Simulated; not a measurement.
## Grids, density cutoff and precision for a charged defect: V_Ti in BaTiO3 (R3m)

Question: how much does the real-space grids and precision change the (−3/−4) level of V_Ti in BaTiO3 (R3m), and what does each choice cost? Model: a cell of 40 host atoms with 1 Ti taken out.

Program: an electronic-structure code. Level of theory: plane-wave PAW DFT; relaxations with PBEsol, then single points with PBEsol, on supercells at fixed charge in a uniform background. Results are calculated unless marked as measured.

## Step 1: Set-up

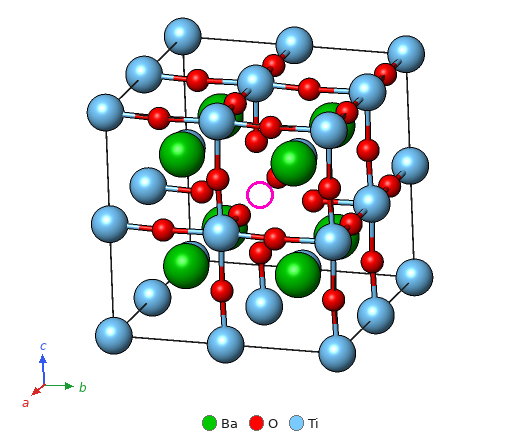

The starting structure, seen slightly off an axis (barium green, oxygen red, titanium blue). A ring marks the centre wherever it is empty. Bonds to atoms that aren't drawn are left out. Some periodic images of atoms are drawn too.

The cell holds 39 atoms: 8 Ba, 24 O and 7 Ti. Cell: a = 7.978 Å, b = 7.978 Å, c = 7.978 Å, α = 89.9°, β = 89.9°, γ = 89.9°. It derives from BaTiO3 (space group R3m). Nearest the centre at fractional (0.256, 0.256, 0.256): O3 at 1.88 Å, O4 at 1.88 Å, O2 at 1.88 Å, O12 at 2.12 Å, O24 at 2.12 Å, O8 at 2.12 Å, Ba35 at 3.39 Å, Ba15 at 3.43 Å. The cell carries charge −4.

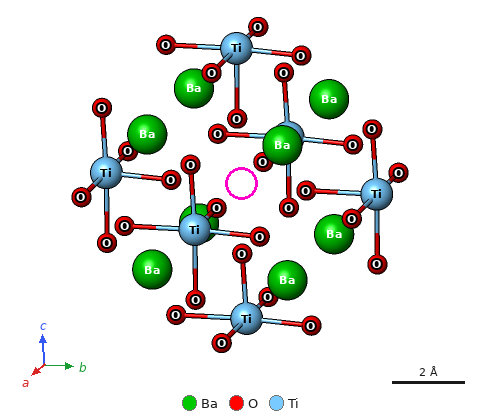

The atoms within 5 Å of the centre. A ring marks the centre wherever it is empty.

Structure file:

```xyz
39
Lattice="5.6346 3.2531 4.6166 -5.6346 3.2531 4.6166 0.0000 -6.5063 4.6166" Properties=species:S:1:pos:R:3 pbc="T T T"
Ba    0.0000    0.0000    0.0027
O    -1.3909    0.8030    4.5226
O     0.0000   -1.6061    4.5226
O     1.3909    0.8030    4.5226
Ba    0.0000   -3.2531    2.3110
Ti    0.0000   -3.2531    5.8499
O    -1.3909   -2.4501    6.8309
O     0.0000   -4.8592    6.8309
O     1.3909   -2.4501    6.8309
Ba   -2.8173    1.6266    2.3110
Ti   -2.8173    1.6266    5.8499
O    -4.2082    2.4296    6.8309
O    -2.8173    0.0205    6.8309
O    -1.4264    2.4296    6.8309
Ba   -2.8173   -1.6266    4.6193
Ti   -2.8173   -1.6266    8.1582
O    -4.2082   -0.8235    9.1392
O    -2.8173   -3.2326    9.1392
O    -1.4264   -0.8235    9.1392
Ba    2.8173    1.6266    2.3110
Ti    2.8173    1.6266    5.8499
O     1.4264    2.4296    6.8309
O     2.8173    0.0205    6.8309
O     4.2082    2.4296    6.8309
Ba    2.8173   -1.6266    4.6193
Ti    2.8173   -1.6266    8.1582
O     1.4264   -0.8235    9.1392
O     2.8173   -3.2326    9.1392
O     4.2082   -0.8235    9.1392
Ba    0.0000    3.2531    4.6193
Ti    0.0000    3.2531    8.1582
O    -1.3909    4.0562    9.1392
O     0.0000    1.6471    9.1392
O     1.3909    4.0562    9.1392
Ba    0.0000    0.0000    6.9276
Ti    0.0000    0.0000   10.4665
O    -1.3909    0.8030   11.4475
O     0.0000   -1.6061   11.4475
O     1.3909    0.8030   11.4475
```

The host's dielectric constants go in as inputs: (6.16, 6.16, 5.72) for the electrons alone, (68.32, 68.32, 35.20) with the ions, from a response run on this crystal (DFPT, PBEsol) at that run's own cell.

The cell's shortest repeat is 8.0 Å.

## Step 2: Relaxing both charge states, PBEsol

The study needs fixed structures, so each charge is relaxed once, at one point at (¼, ¼, ¼), from small random displacements that break the symmetry of the site.

File qm4.relax/input.yaml:

```yaml
crystal:
  lattice:
    - [2.81729762, 1.62656752, 2.3082966]
    - [-2.81729762, 1.62656752, 2.3082966]
    - [0.0, -3.25313509, 2.30829656]
  atoms:
    - { symbol: Ba, position: [0.000386, 0.000386, 0.000386] }
    - { symbol: Ti, position: [0.511437, 0.511437, 0.511437] }
    - { symbol: O, position: [0.488526, 0.982225, 0.488526] }
    - { symbol: O, position: [0.488526, 0.488526, 0.982225] }
    - { symbol: O, position: [0.982225, 0.488526, 0.488526] }
  supercell: [2, 2, 2]
  defects: [{ vacancy: 1 }]
total_charge: -4
basis:
  ecutwfc: 420
  xc_grid: 2
hamiltonian:
  xc: pbesol
kpoints:
  mp_grid: { grid: [1, 1, 1], shift: [0.25, 0.25, 0.25] }
scf:
  occupations: { method: fixed }
  max_iter: 80
output:
  forces: true
  charged_corrections:
    epsilon: [6.16, 6.16, 5.72]
    static_epsilon: [68.32, 68.32, 35.2]
    defect_position: [0.255719, 0.255719, 0.255719]
relax:
  f_tol: 0.02
  max_steps: 60
  random_displacement: { amplitude: 0.05, seed: 5823 }
checkpoint:
  write: "../qm4.relax.run"
  compress: false
  write_wavefunctions: true
  write_every: 100000
```

The run is started by

```bash
dft run input.yaml --threads 4 --pin off --max-ram 9420MiB --backend cpu --events-out ev --progress --plain --runs-dir out
```

Numbers of over 12 decimals in the logs are rounded to 6 here.

The program printed:

```text
[... repeated set-up lines and file paths are left out, and long positions are rounded to six places ...]
Engine: dft, aarch64-unknown-linux-gnu
Pseudopotentials: kind: paw
Pseudopotential: Ba, paw, valence charge 10, recommended cutoff 420 eV (normal), Ba.paw
Pseudopotential: O, paw, valence charge 6, recommended cutoff 420 eV (normal), O.paw
Pseudopotential: Ti, paw, valence charge 12, recommended cutoff 420 eV (normal), Ti.paw
Functional definition: PBEsol
  exchange = pbesol_x
  correlation = pbesol_c
Crystal: 39 atoms, lattice volume = 507.736 Å³
Basis set: ecut = 420 eV, 9861 PW (Γ), exchange–correlation on 108×108×108 points (8 copies of the dense FFT grid, shifted against one another)
Bands: 195, of which v1, the nominal top of the filled ones, is band 156 counted from 1 (155 counted from 0)
Symmetry: 1 space group operations
k-points: 1
Non-local potential: Ba, projectors of the file, l = 0: 3, l = 1: 2, l = 2: 2, l = 3: 2
Non-local potential: O, projectors of the file, l = 0: 2, l = 1: 2, l = 2: 1
Non-local potential: Ti, projectors of the file, l = 0: 3, l = 1: 2, l = 2: 3, l = 3: 1
PAW form: soft (Blöchl's): semilocal exchange-correlation on the pseudo side does not see the compensation charge
PAW frozen core: Ba, regenerated for the run's functional, and the local potential with it (the file was generated under x = pbe(κ = 0.804, μ = 0.219515), c = pbe(β = 0.066725))
PAW frozen core: O, regenerated for the run's functional, and the local potential with it (the file was generated under x = pbe(κ = 0.804, μ = 0.219515), c = pbe(β = 0.066725))
PAW frozen core: Ti, regenerated for the run's functional, and the local potential with it (the file was generated under x = pbe(κ = 0.804, μ = 0.219515), c = pbe(β = 0.066725))
PAW one-centre angular grid: Ba, 194 points (default); XC on 64 Gauss nodes
PAW one-centre angular grid: O, 110 points (default); XC on 64 Gauss nodes
PAW one-centre angular grid: Ti, 590 points (default); XC on 64 Gauss nodes
Initial density: superposition of atomic densities (neutral atoms scaled as one to the charged cell's electrons: chi_scale 0, normalization atom), corrected by the library's trained network
Initial wavefunctions: pseudopotential atomic-orbital guess
Functional: x = pbesol(κ = 0.804, μ = 0.123457), c = pbesol(β = 0.046)
SCF iter   1: F=—  HF=-77691.906339 eV  |F-HF|=—  |Δ(HF+E_count)|=         —  Δρ=4.22e-2  dr2=1.63e1  ethr=1.77e-3  ⟨swp⟩=5.0  Hψ=634  notcnv=0  defer=36
preconditioner: auto → Resta (q_TF=auto, 2.516 Å⁻¹)  ε∞=5.2  [insulator: Δε(μ)=2.805 eV  Ē_g=12.829 eV  n_scr=146 (ndim 8)  ℏωp=26.4 eV  f_vac=0.002  ε∞_Penn≈5.2]
SCF iter   2: F=—  HF=-77688.566107 eV  |F-HF|=—  |Δ(HF+E_count)|=    3.34e0  Δρ=2.34e-2  dr2=2.28e0  ethr=1.77e-3  ⟨swp⟩=3.0  Hψ=352  notcnv=0  defer=36
SCF iter   3: F=—  HF=-77688.202746 eV  |F-HF|=—  |Δ(HF+E_count)|=   3.63e-1  Δρ=8.93e-3  dr2=1.21e0  ethr=7.32e-4  ⟨swp⟩=2.0  Hψ=313  notcnv=0  defer=36
SCF iter   4: F=—  HF=-77688.009216 eV  |F-HF|=—  |Δ(HF+E_count)|=   1.94e-1  Δρ=5.01e-3  dr2=1.42e-1  ethr=3.87e-4  ⟨swp⟩=2.0  Hψ=204  notcnv=0  defer=36
SCF iter   5: F=—  HF=-77687.981782 eV  |F-HF|=—  |Δ(HF+E_count)|=   2.74e-2  Δρ=2.78e-3  dr2=4.04e-2  ethr=4.55e-5  ⟨swp⟩=3.0  Hψ=367  notcnv=0  defer=37
SCF iter   6: F=—  HF=-77687.974939 eV  |F-HF|=—  |Δ(HF+E_count)|=   6.84e-3  Δρ=8.44e-4  dr2=3.95e-3  ethr=1.30e-5  ⟨swp⟩=3.0  Hψ=321  notcnv=0  defer=37
SCF iter   7: F=—  HF=-77687.974575 eV  |F-HF|=—  |Δ(HF+E_count)|=   3.64e-4  Δρ=4.78e-4  dr2=1.16e-3  ethr=1.27e-6  ⟨swp⟩=2.0  Hψ=269  notcnv=0  defer=37
SCF iter   8: F=—  HF=-77687.974718 eV  |F-HF|=—  |Δ(HF+E_count)|=   1.43e-4  Δρ=1.80e-4  dr2=1.75e-4  ethr=3.72e-7  ⟨swp⟩=2.0  Hψ=315  notcnv=0  defer=37
SCF iter   9: F=—  HF=-77687.974753 eV  |F-HF|=—  |Δ(HF+E_count)|=   3.48e-5  Δρ=8.38e-5  dr2=4.34e-5  ethr=5.60e-8  ⟨swp⟩=2.0  Hψ=318  notcnv=0  defer=37
[...]
E_ewald      = -20907.719441
  E_core_change = 3.034065  (= ΣΔE_core)
  E_smearing   = -0.000000  (= −TS)
  E_closure    = -0.000000  (closes the sum)
  E_deformation_potential = -84.517651  (in the stress; not in F)
  Σ components = -77692.033169   (vs F -77692.033169, Δ=0.00e0)
--- Forces (eV/Å), atoms counted from 1 ---
  atom   1  Ba     0.00062849     0.00017009     0.00041473
  atom   2  O      0.00287554    -0.00317498    -0.00189709
  atom   3  O      0.00324919     0.00087685    -0.00293995
  atom   4  O     -0.00521975    -0.00137556    -0.00103729
  atom   5  Ba    -0.00230601     0.00246847    -0.00405408
  atom   6  Ti    -0.00236331    -0.00460413     0.00124283
  atom   7  O     -0.00073858    -0.00106475     0.00250928
  atom   8  O     -0.00316999     0.00863344    -0.00212304
  atom   9  O      0.00000859    -0.00194854     0.00160837
  atom  10  Ba     0.00676332    -0.00384080    -0.00200479
  atom  11  Ti    -0.00689431     0.00465252     0.00681583
  atom  12  O      0.00626522    -0.00079168    -0.00050928
  atom  13  O      0.00120870     0.00156946    -0.00248974
  atom  14  O     -0.00044865     0.00180490    -0.00074048
[...]
atom  35  Ba     0.00038348     0.00109066    -0.00488458
  atom  36  Ti    -0.00097674     0.00394042    -0.00815502
  atom  37  O     -0.00395351    -0.00088384    -0.00068764
  atom  38  O      0.00042569    -0.00260749    -0.00160552
  atom  39  O      0.00176804     0.00178071    -0.00226259
  max |Σ_I F_I| component: 2.25e-5 eV/Å
--- Charged-cell corrections in eV (Makov–Payne, q = -4.000 e, ε = [68.320, 68.320, 35.200]) ---
  F (periodic)     = -77692.033169  (uncorrected; the corrections below are reported, never added to it)
  E_corr1          = +0.753702  (monopole, q²α_M/2ε̄L, of the cell on which ε is isotropic)
  F Makov-Payne    = -77691.279467  (F + E_corr1; no measured alignment; for a localised charge, not one spread in a band: unchecked)
  no potential alignment in this run, which stands beside a crystal: run the host's input off dft write-host-input, and read the two finished runs by dft place-levels (neither reads a slab, a wire or a sheet, whose cell leaves a vacuum)
--- Band table (eV) ---
  k-point 0: bands = ["-46.2634", "-46.1890", "-46.1889", "-46.1885", [... 187 left out ...] "16.8465", "16.8469", "16.9876", "17.0189"]
--- Relaxed structure (6 steps of the walk, 6 accepted, 0 SCFs on fresh bases) ---
  F+E_penalty+E_count = -77692.03316871 eV   max|allowed force component| = 9.791e-3 eV/Å
  atoms:
    - { symbol: Ba, position: [0.012089, 0.011884, 0.013041] }
    - { symbol: O, position: [0.242009, 0.515791, 0.242838] }
    - { symbol: O, position: [0.242050, 0.241926, 0.516956] }
    - { symbol: O, position: [0.516042, 0.241690, 0.242916] }
    - { symbol: Ba, position: [0.012181, 0.011881, 0.489058] }
    - { symbol: Ti, position: [0.257587, 0.257295, 0.747535] }
    - { symbol: O, position: [0.245896, 0.497728, 0.745914] }
    - { symbol: O, position: [0.241348, 0.240901, 0.975723] }
    - { symbol: O, position: [0.498022, 0.245586, 0.745797] }
    - { symbol: Ba, position: [0.012042, 0.487967, 0.012968] }
    - { symbol: Ti, position: [0.257548, 0.746303, 0.258503] }
    - { symbol: O, position: [0.241190, 0.974506, 0.242303] }
    - { symbol: O, position: [0.245789, 0.744600, 0.498958] }
    - { symbol: O, position: [0.497977, 0.744673, 0.246917] }
    - { symbol: Ba, position: [0.013174, 0.486885, 0.488075] }
    - { symbol: Ti, position: [0.259392, 0.753699, 0.754891] }
    - { symbol: O, position: [0.245960, 0.988313, 0.745582] }
    - { symbol: O, position: [0.246049, 0.744622, 0.989517] }
    - { symbol: O, position: [0.492409, 0.742424, 0.743531] }
    - { symbol: Ba, position: [0.488161, 0.011805, 0.013035] }
    - { symbol: Ti, position: [0.746543, 0.257296, 0.258514] }
    - { symbol: O, position: [0.744872, 0.497759, 0.246835] }
    - { symbol: O, position: [0.744930, 0.245666, 0.498937] }
[...]
- { symbol: Ba, position: [0.487207, 0.012868, 0.488177] }
    - { symbol: Ti, position: [0.753955, 0.259232, 0.754889] }
[...]
- { symbol: Ba, position: [0.487209, 0.486978, 0.014091] }
    - { symbol: Ti, position: [0.753976, 0.753717, 0.260395] }
[...]
- { symbol: O, position: [0.742703, 0.742424, 0.493392] }
    - { symbol: O, position: [0.988558, 0.744504, 0.246871] }
    - { symbol: Ba, position: [0.488469, 0.488242, 0.489451] }
    - { symbol: Ti, position: [0.757421, 0.757181, 0.758385] }
    - { symbol: O, position: [0.743002, 0.990321, 0.743826] }
    - { symbol: O, position: [0.742850, 0.742703, 0.991539] }
    - { symbol: O, position: [0.990589, 0.742625, 0.743984] }
[key lines of the parts left out:]
SCF converged after 7 iterations
Free energy (F): -77692.033169 eV
Fermi energy:    10.128053 eV
```

Elapsed: 32 s, on 4 threads of Arm Neoverse V1, shared host; peak memory 0.88 GiB.

Relaxation path:

| step | energy less that of the first step (eV) | largest force component (eV/Å) |
| --- | --- | --- |
| 1 | 0.0000 | 2.9885 |
| 2 | -3.6037 | 1.2578 |
| 3 | -3.8829 | 0.5246 |
| 4 | -4.0570 | 0.0426 |
| 5 | -4.0570 | 0.0424 |
| 6 | -4.0584 | 0.0098 |

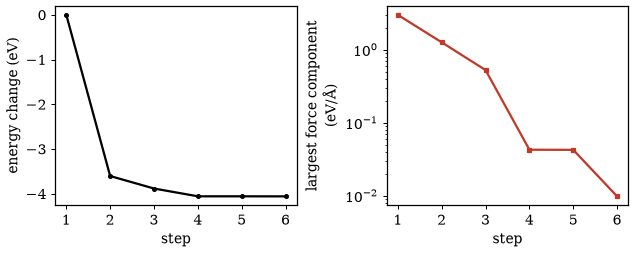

Energy and largest force along the relaxation.

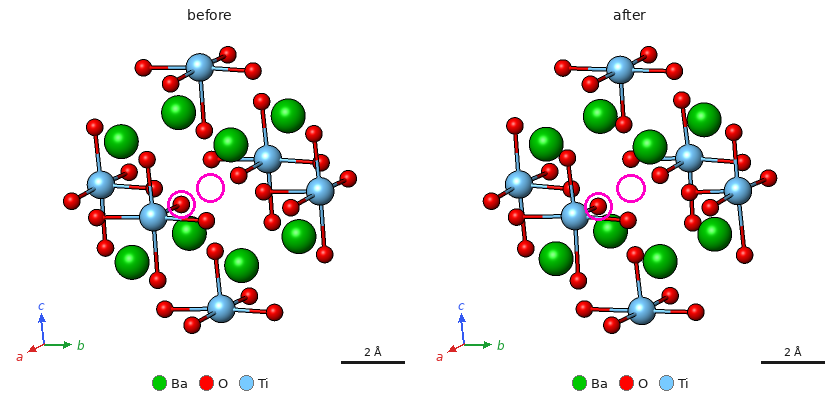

Before and after: the atoms that start within 5 Å of the centre. O4, which moves most, is ringed if it is among them. A ring with no atom in it marks the empty centre.

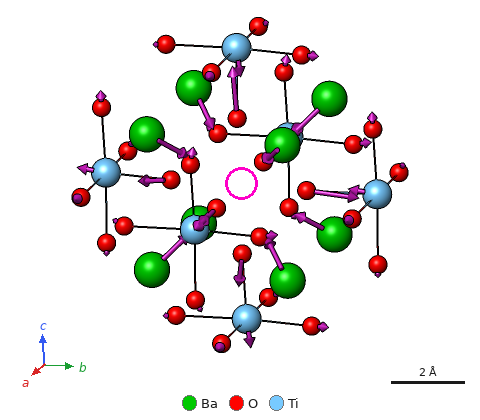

Displacements in the relaxation from the typed sites near the centre, exaggerated, the mean shift taken out; the longest in the cell stands for 0.20 Å. A ring marks the centre wherever it is empty.

The atoms that moved most (Å, from the sites as typed, ahead of the random displacement, the mean shift of all atoms taken out):

| atom | dx | dy | dz | length |
| --- | --- | --- | --- | --- |
| O4 | 0.154 | 0.088 | 0.092 | 0.200 |
| O2 | -0.153 | 0.089 | 0.092 | 0.199 |
| O3 | -0.001 | -0.176 | 0.093 | 0.199 |
| Ba15 | 0.147 | 0.085 | -0.063 | 0.181 |
| Ba30 | 0.000 | -0.169 | -0.062 | 0.180 |
| Ba25 | -0.146 | 0.084 | -0.062 | 0.180 |
| Ba5 | 0.000 | 0.156 | 0.053 | 0.165 |
| Ba35 | 0.000 | 0.000 | -0.164 | 0.164 |

Final coordinates:

```xyz
39
Lattice="5.6346 3.2531 4.6166 -5.6346 3.2531 4.6166 0.0000 -6.5063 4.6166" Properties=species:S:1:pos:R:3 pbc="T T T"
Ba    0.0012   -0.0069    0.1709
O    -1.5426    0.8853    4.6195
O     0.0007   -1.7890    4.6209
O     1.5459    0.8845    4.6196
Ba    0.0017   -3.1037    2.3689
Ti    0.0016   -3.1887    5.8281
O    -1.4190   -2.4340    6.8766
O     0.0025   -4.7795    6.7309
O     1.4224   -2.4333    6.8760
Ba   -2.6816    1.5422    2.3682
Ti   -2.7539    1.5838    5.8278
O    -4.1319    2.3783    6.7310
O    -2.8106   -0.0245    6.8757
O    -1.3900    2.4360    6.8767
Ba   -2.6692   -1.5488    4.5618
Ti   -2.7852   -1.6158    8.1621
O    -4.1829   -0.8357    9.1402
O    -2.8093   -3.2153    9.1417
O    -1.4087   -0.8205    9.1333
Ba    2.6841    1.5416    2.3683
Ti    2.7567    1.5837    5.8278
O     1.3924    2.4365    6.8763
O     2.8132   -0.0237    6.8766
O     4.1340    2.3799    6.7307
Ba    2.6727   -1.5494    4.5624
Ti    2.7876   -1.6155    8.1625
O     1.4107   -0.8210    9.1335
O     2.8119   -3.2155    9.1410
O     4.1853   -0.8359    9.1411
Ba    0.0013    3.0775    4.5625
Ti    0.0015    3.2105    8.1625
O    -1.3724    4.0313    9.1412
O     0.0016    1.6212    9.1340
O     1.3751    4.0317    9.1405
Ba    0.0013   -0.0071    6.7687
Ti    0.0014   -0.0071   10.4935
O    -1.3935    0.7992   11.4360
O     0.0008   -1.6185   11.4357
O     1.3972    0.7978   11.4362
```

The atoms nearest to the centre after the run:

| atom | distance (Å) |
| --- | --- |
| O2 | 2.080 |
| O4 | 2.082 |
| O3 | 2.089 |
| O8 | 2.240 |
| O24 | 2.248 |
| O12 | 2.250 |
| Ba35 | 3.227 |
| Ba30 | 3.242 |
| Ba15 | 3.250 |
| Ba25 | 3.254 |

| charge | moment set (μB) | steps | largest displacement (Å) | time |
| --- | --- | --- | --- | --- |
| −4 | 0 | 6 | 0.20 | 32 s |
| −3 | 1 | 9 | 0.21 | 2.2 min |

The relaxation ends 104 meV an atom lower than the displaced start, with a largest force component of 0.0098 eV/Å.

(Continued in part 2 of 2.)

[Logs are printed without paths, hosts, clocks, repeated set-up lines and the standing remarks that a program may print on its own settings, such as how far it seeks lower states.]

[Hosts, paths, dates, database ids (printed as entryN), source tags and the programs' standing remarks are cut or masked in the printed files.]

[Where a table of states has a column of steps, it counts the stored structures, which are thinned; the runs took as many ionic steps or more.]

[For some hosts the program warned that the k-mesh of the response run may be too coarse for force constants and the static dielectric constant; such warnings are not shown here.]
